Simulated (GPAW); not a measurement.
# The band structure of BaO

BaO (space group Fm3̄m, No. 225); a = 5.500 Å. The plot shows bands taken from a PBE calculation by GPAW (a plane-wave cutoff of 600 eV). Dots are the computed points. Zero is the top of the valence band.

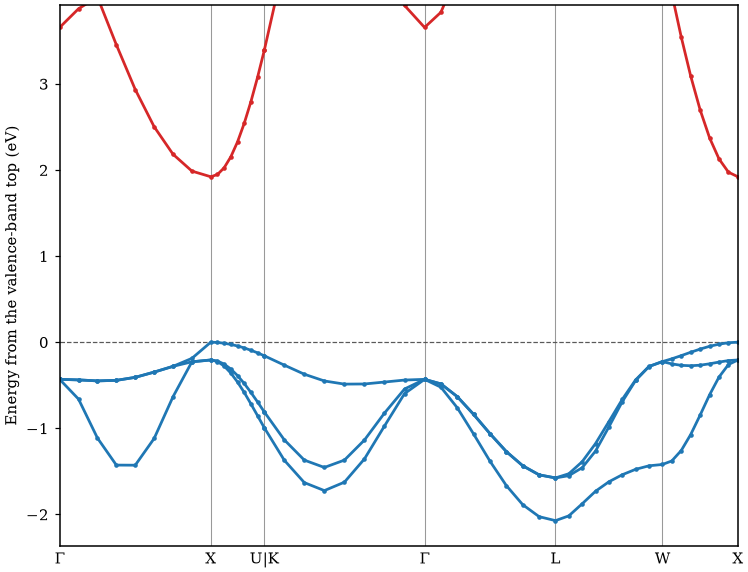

Both band edges lie at X on this path. The gap is 1.92 eV and direct on this path, to within 0.01 eV. The top valence bands (3 of them) reach down to −2.1 eV. PBE as a rule gives too small a gap, so the measured one is probably larger. The run leaves out spin–orbit coupling, which splits some of these bands by up to a few tenths of an eV.

```
point  highest filled (eV)  lowest empty (eV)  difference (eV)
    Γ                −0.43               3.66             4.09
    X                 0.00               1.92             1.92
    U                −0.16               3.39             3.55
    K                −0.16               3.39             3.55
    L                −1.58               4.96             6.54
    W                −0.23               4.60             4.82
```

Some of these levels lie outside the frame of the plot.

Wall times in the study that this comes from, which may hold more runs than are used here (GPAW, PBE, BaO, 2 atoms, cutoff 600 eV), all on 4 MPI ranks of Arm Neoverse V1, shared host:

| run | k-mesh | wall time |
| --- | --- | --- |
| SCF | 8×8×8 | 7.8 s |
| bands | – | 7.8 s |

Each time is that of one step. Some steps read the files of earlier runs, which need not all be listed here.
